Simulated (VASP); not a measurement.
# Where the states of ZnCu lie

ZnCu, cubic, space group Pm3̄m (No. 221), a = 2.920 Å. Computed with r²SCAN in VASP (11 × 11 × 11 k-points). The cell was relaxed with r²SCAN. Zero is the Fermi level.

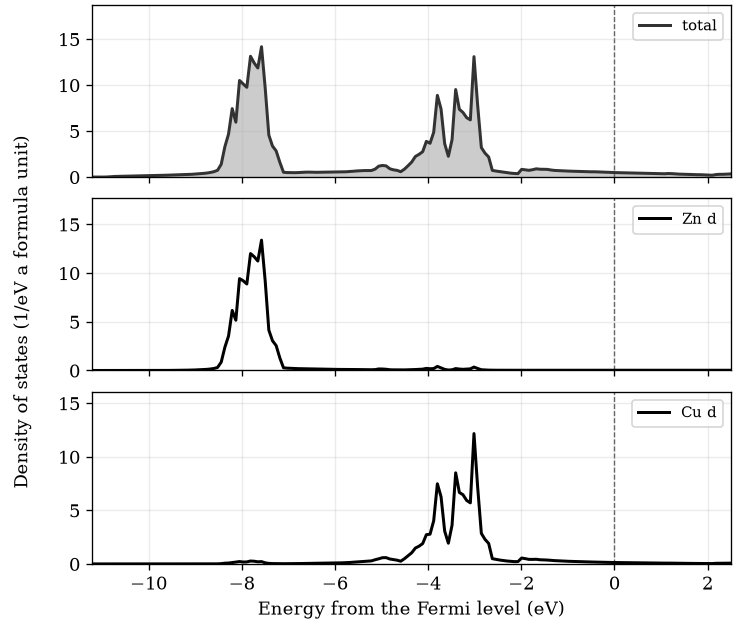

At the Fermi level there are 0.49 states per eV and formula unit. By $\gamma = \pi^2 k_B^2 N(E_F)/3$ this means an electronic heat capacity of 1.1 mJ/(mol K²) times the temperature, before electron–phonon coupling raises it. The filled states reach without a break from zero down to about −10.7 eV and hold 23 electrons a formula unit; taken together they are a mix of Zn d (40 %) and Cu d (40 %). Of the uppermost eV alone Zn d makes up only about 5 %. Shares are parts of the total, and like the curves by orbital they count only what lies inside spheres round the atoms.

Cost of the run (VASP, SCF and DOS, r2SCAN, ZnCu, 2 atoms, k-mesh 11×11×11, cutoff 400 eV): 25 s of wall time on 2 MPI ranks of Intel Xeon 6975P-C (Granite Rapids), shared host.
